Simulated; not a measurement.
# Ba: electron–phonon coupling and the meshes behind it

Ba in the cubic space group Fm3̄m, a = 6.157 Å. Computed with PBEsol. λ is the coupling constant of electrons and phonons, and the mesh of the coupling is the one on which the scattering of electrons was summed.

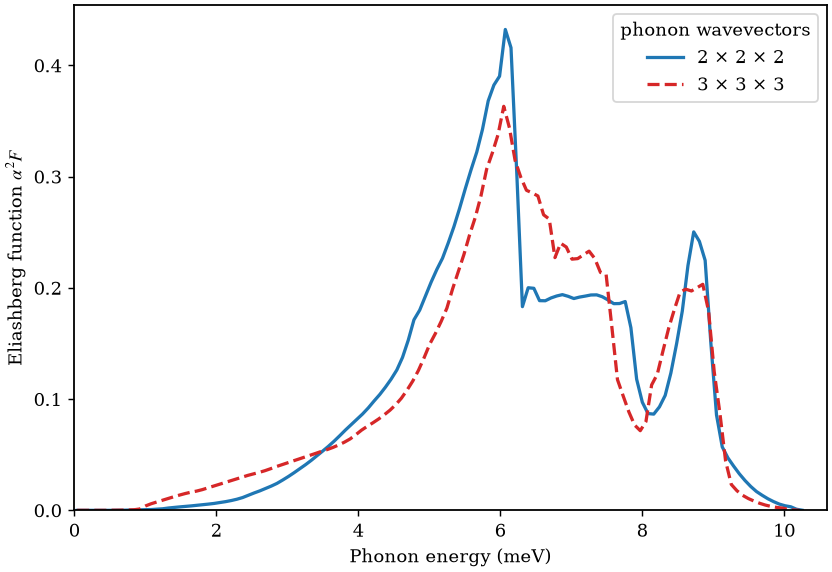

| phonon wavevectors | k-points | mesh of the coupling | λ | resistivity at 300 K (μΩ cm) |
| --- | --- | --- | --- | --- |
| 2 × 2 × 2 | 6 × 6 × 6 | 12 × 12 × 12 | 0.377 | 46.1 |
| 3 × 3 × 3 | 9 × 9 × 9 | 12 × 12 × 12 | 0.380 | 46.8 |

From the coarser to the finer set of meshes λ goes from 0.377 to 0.380, a change of 0.8 %. The mesh of the coupling stays the same; phonon wavevectors and k-points change. Halving the mesh of the coupling within the last run changes λ by 4 %, so it is settled no better than that. How far the last value still is from that of endlessly fine meshes can't be read off these runs.

This is not the usual form of Ba, which has the space group Im3̄m.

What the underlying runs cost (DFPT phonons and electron-phonon coupling, PBEsol, Ba, 1 atom, cutoff 420 eV, dense mesh 12×12×12), all on 4 threads of Arm Neoverse V2, shared host:

| k-mesh | q-mesh | wall time |
| --- | --- | --- |
| 6×6×6 | 2×2×2 | 11 s |
| 9×9×9 | 3×3×3 | 59 s |
